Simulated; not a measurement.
# Single-point calculation, with input and output: GaP

The run: single-point calculation of GaP (4 atoms in the cell). Method and program: DFT PBEsol, scalar-relativistic, plane waves, PAW, no spin polarisation.

The structure derives from a Materials Project entry. Figures and captions count atoms from 1; the log counts them from 0 in places.

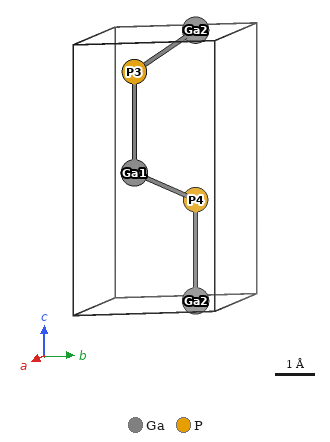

Fig. 1: The structure as given in the input (ball-and-stick view of the cell of the calculation, seen slightly off an axis; atoms are numbered from 1 in the order of the input). Near neighbours in the crystal (not all of them lie inside the picture): Ga has 4 P at 2.36 to 2.65 Å; P has 4 Ga at 2.36 to 2.65 Å.

Input file
```yaml
crystal:
  lattice:
    - [3.7753, 0.0, 0.0]
    - [-1.88765, 3.2695057069, 0.0]
    - [0.0, 0.0, 7.0765]
  atoms:
    - { symbol: Ga, position: [0.6666666667, 0.3333333333, 0.5000601198] }
    - { symbol: Ga, position: [0.3333333333, 0.6666666667, 6.01198e-05] }
    - { symbol: P, position: [0.6666666667, 0.3333333333, 0.8739398802] }
    - { symbol: P, position: [0.3333333333, 0.6666666667, 0.3739398802] }
basis:
  ecutwfc: 420
kpoints:
  mp_grid: { grid: [9, 9, 4] }
hamiltonian:
  xc: pbesol
scf:
  occupations: { method: gaussian, width: 0.05 }
output:
  forces: true
  stress: true
  eigenvalues: true
  write_density: true
  write_potential: true
  elf: true
  volumetric_format: npy
```

Launched with:
```bash
dft run input.yaml --threads 1 --pin off --max-ram 2048MiB --backend cpu --events-out ev --progress --plain --runs-dir out
```

The program's output
```
Engine: dft, x86_64-unknown-linux-gnu
Pseudopotentials: kind: paw
Pseudopotential: Ga, paw, valence charge 13, recommended cutoff 420 eV (normal), Ga.paw
Pseudopotential: P, paw, valence charge 5, recommended cutoff 420 eV (normal), P.paw
Functional definition: PBEsol
  exchange = pbesol_x
  correlation = pbesol_c
Crystal: 4 atoms, lattice volume = 87.348 Å³
Basis set: ecut = 420 eV, 1715 PW (Γ), exchange–correlation on 54×54×96 points (8 copies of the dense FFT grid, shifted against one another)
Bands: 22, of which v1, the nominal top of the filled ones, is band 18 counted from 1 (17 counted from 0)
Symmetry: 12 space group operations
Space group: P63mc (ITA 186), of the structure as read, at distance tolerance 4.4e-5 Å
k-points: 36 of 324 (time reversal used)
Non-local potential: Ga, projectors of the file, l = 0: 2, l = 1: 2, l = 2: 3, l = 3: 1
Non-local potential: P, projectors of the file, l = 0: 2, l = 1: 2, l = 2: 2
PAW form: soft (Blöchl's): semilocal exchange-correlation on the pseudo side does not see the compensation charge
PAW frozen core: Ga, regenerated for the run's functional, and the local potential with it (the file was generated under x = pbe(κ = 0.804, μ = 0.2195149727645171), c = pbe(β = 0.06672455060314922))
PAW frozen core: P, regenerated for the run's functional, and the local potential with it (the file was generated under x = pbe(κ = 0.804, μ = 0.2195149727645171), c = pbe(β = 0.06672455060314922))
PAW one-centre angular grid: Ga, 590 points (default); XC on 64 Gauss nodes
PAW one-centre angular grid: P, 110 points (default); XC on 64 Gauss nodes
Initial density: superposition of atomic densities (neutral atoms: chi_scale 0, normalization atom), corrected by the library's trained network
Initial wavefunctions: pseudopotential atomic-orbital guess
Functional: x = pbesol(κ = 0.804, μ = 0.12345679012345678), c = pbesol(β = 0.046)
SCF iter   1: F=—  HF=-8967.558283 eV  |F-HF|=—  |Δ(HF+E_count)|=         —  Δρ=3.81e-3  dr2=2.10e-2  ethr=1.77e-3  ⟨swp⟩=6.1  Hψ=3912  notcnv=0
preconditioner: auto → Resta (q_TF=auto, 2.354 Å⁻¹)  ε∞=4.1  [insulator: Δε(μ)=0.350 eV  Ē_g=13.507 eV  σ=0.050 eV  W_gap=1.00  n_scr=22 (ndim 8)  ℏωp=23.8 eV  f_vac=0.020  D(μ)=0.00/eV (n_scr^D=0)  ε∞_Penn≈4.1]
SCF iter   2: F=—  HF=-8967.549966 eV  |F-HF|=—  |Δ(HF+E_count)|=   8.32e-3  Δρ=1.81e-3  dr2=4.13e-3  ethr=5.84e-5  ⟨swp⟩=2.0  Hψ=1271  notcnv=0
SCF iter   3: F=—  HF=-8967.549339 eV  |F-HF|=—  |Δ(HF+E_count)|=   6.27e-4  Δρ=7.01e-4  dr2=3.60e-4  ethr=1.15e-5  ⟨swp⟩=2.0  Hψ=1440  notcnv=0
SCF iter   4: F=—  HF=-8967.549179 eV  |F-HF|=—  |Δ(HF+E_count)|=   1.60e-4  Δρ=2.72e-4  dr2=1.10e-4  ethr=9.99e-7  ⟨swp⟩=2.0  Hψ=1446  notcnv=0
SCF iter   5: F=—  HF=-8967.549208 eV  |F-HF|=—  |Δ(HF+E_count)|=   2.85e-5  Δρ=9.10e-5  dr2=1.15e-5  ethr=3.05e-7  ⟨swp⟩=2.6  Hψ=1125  notcnv=0
SCF iter   6: F=—  HF=-8967.549205 eV  |F-HF|=—  |Δ(HF+E_count)|=   2.39e-6  Δρ=1.77e-5  dr2=3.49e-7  ethr=3.20e-8  ⟨swp⟩=2.0  Hψ=1467  notcnv=0
SCF iter   7: F=-8967.549206 eV  HF=-8967.549206 eV  |F-HF|=1.29e-8  |Δ(HF+E_count)|=   5.90e-7  Δρ=2.83e-6  dr2=8.68e-9  ethr=2.78e-10  ⟨swp⟩=11.8  Hψ=5818  notcnv=0
SCF 1 converged in 7 iterations: F = -8967.549206 eV  dr2 = 8.68e-9
  greatest PAW one-centre occupation: 0.994 electrons in one spin orbital (limit 2), on the Ga atom at site 1 (counted from 0), in its partial waves of l = 2
```

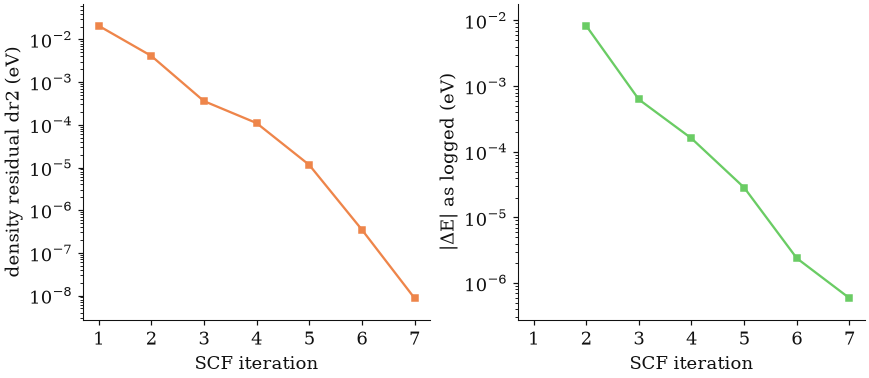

Fig. 2: Convergence of the self-consistent field: density residual dr2 and size of the energy change against the SCF iteration. The residual falls at every step.

```
SCF converged after 7 iterations
Free energy (F): -8967.549206 eV
Harris-Foulkes:  -8967.549206 eV  (|F-HF|=1.29e-8)
Internal energy: -8967.549206 eV  (E = F + TS)
E sigma→0 (E₀):  -8967.549206 eV
Fermi energy:    6.512057 eV
--- Per-component energies (eV) ---
  E_band       = -148.367163
  E_kinetic    = 368.421801
  E_local      = -4526.078897  (includes V_loc(G=0)·N_el)
  E_nonlocal   = 920.173541
  E_hartree    = 2081.599185
  E_xc         = -257.161688
  E_vxc        = -235.163439  (∫ρ·V_xc dr)
  E_paw        = -5007.873121  (= ΣΔE_a)
  E_vpaw       = -838.921126  (= ΣTr[D̂ρ^β])
  E_aug_tail   = -0.000236  (compensation charges beyond the density's cutoff)
  E_ewald      = -2548.447939
  E_core_change = 1.818148  (= ΣΔE_core)
  E_smearing   = -0.000000  (= −TS)
  E_closure    = 0.000000  (closes the sum)
  Σ components = -8967.549206   (vs F -8967.549206, Δ=0.00e0)
--- Forces (eV/Å), atoms counted from 1 ---
  atom   1  Ga     0.00000000     0.00000000     0.22748985
  atom   2  Ga     0.00000000    -0.00000000     0.22748985
  atom   3  P      0.00000000     0.00000000    -0.22748494
  atom   4  P     -0.00000000    -0.00000000    -0.22748494
  max |Σ_I F_I| component: 9.82e-6 eV/Å
--- Stress (GPa, compression-positive) ---
        1.157273      -0.000000       0.000000
       -0.000000       1.157273       0.000000
        0.000000       0.000000     -14.620014
  P = ⅓ Tr σ = -4.1018 GPa (-41.018 kbar)
--- Band table (eV; the first three rows and the last of 36) ---
  k-point 0: bands = ["-8.4446", "-8.4086", "-8.4079", "-8.4079", "-8.3998", "-8.3998", "-8.3282", "-8.3282", "-8.3215", "-8.3215", "-5.9513", "-4.7246", "-0.0530", "5.4755", "5.6094", "5.6094", "6.3202", "6.3202", "6.6995", "8.4184", "9.7947", "10.3994"]
  k-point 1: bands = ["-8.4396", "-8.4142", "-8.4068", "-8.4068", "-8.4010", "-8.4010", "-8.3271", "-8.3271", "-8.3224", "-8.3224", "-5.8162", "-4.9719", "0.5120", "3.8047", "5.6990", "5.6990", "6.1982", "6.1982", "8.3712", "8.5374", "9.7089", "10.5531"]
  k-point 2: bands = ["-8.4272", "-8.4272", "-8.4040", "-8.4040", "-8.4040", "-8.4040", "-8.3247", "-8.3247", "-8.3247", "-8.3247", "-5.4445", "-5.4445", "1.9246", "1.9246", "5.9329", "5.9329", "5.9329", "5.9329", "8.8319", "8.8319", "10.9457", "10.9457"]
  k-point 35: bands = ["-8.4944", "-8.4944", "-8.3865", "-8.3865", "-8.3569", "-8.3569", "-8.3243", "-8.3243", "-8.3198", "-8.3198", "-3.2255", "-3.2255", "-0.2225", "-0.2225", "2.3973", "2.3973", "4.3539", "4.3539", "7.9054", "7.9054", "10.3165", "10.3165"]
```

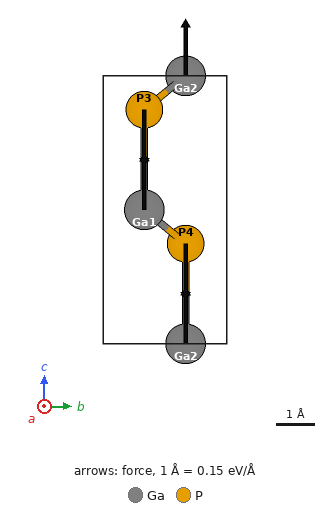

Fig. 3: Forces on the atoms as black arrows (ball-and-stick view of the cell of the calculation, along the a axis; atoms are numbered from 1 in the order of the input). The largest act on Ga1, Ga2 (0.23 eV/Å); P3, P4 (0.23 eV/Å). The geometry is not a stationary point of this energy.

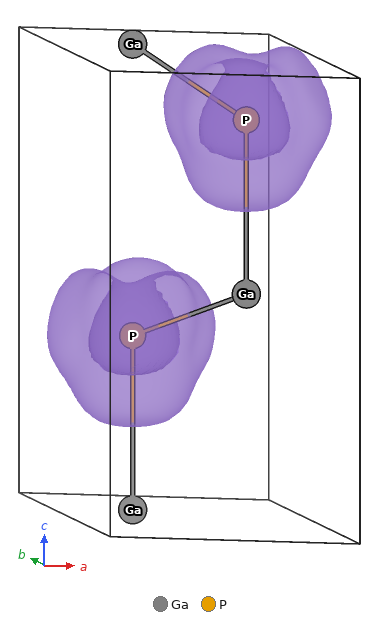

Fig. 4: Isosurface of the electron localisation function at 0.7 (purple), seen slightly off an axis. Core shells and regions of very low density are left out. Sticks mark near contacts. The outline is the cell set on symmetry axes. Along the contacts the grid gives the following. Ga–P (2.36 Å): the ELF is about 0.75 at the midpoint. Ga–P (2.65 Å): the ELF is about 0.75 at the midpoint. Core electrons are frozen (PAW), so the fields are smoothed inside the atomic spheres.

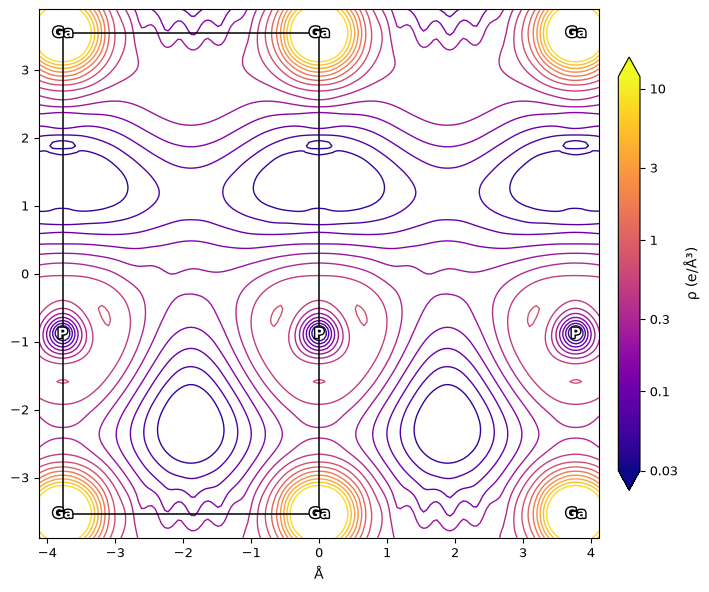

Fig. 5: Valence pseudo-density on the (010) plane of the conventional cell. The plane passes through Ga and P nuclei. Ga–P (2.65 Å): ρ at the midpoint is about 0.35 e/Å³, with its minimum of 0.31 e/Å³ about 1.2 Å from Ga. Away from the nuclei the density in this plane falls to 0.02 e/Å³ at its lowest.

Summary

```json
{"quantity": "outcome", "value": "converged"}
{"quantity": "space group (tolerance 0.01 Å)", "value": "P6₃mc (186)"}
{"quantity": "electrons treated", "value": "36"}
{"quantity": "free energy", "value": "−8967.5492 eV"}
{"quantity": "Fermi energy", "value": "6.512 eV"}
{"quantity": "gap on the k-point mesh", "value": "0.38 eV"}
{"quantity": "pressure", "value": "−4.10 GPa"}
{"quantity": "largest force (length of the vector)", "value": "0.227 eV/Å"}
{"quantity": "hardware", "value": "1 thread of Intel Xeon (Granite Rapids), 32 GiB of memory available, shared host"}
{"quantity": "wall time", "value": "4.2 s"}
{"quantity": "peak memory", "value": "0.4 GiB"}
```
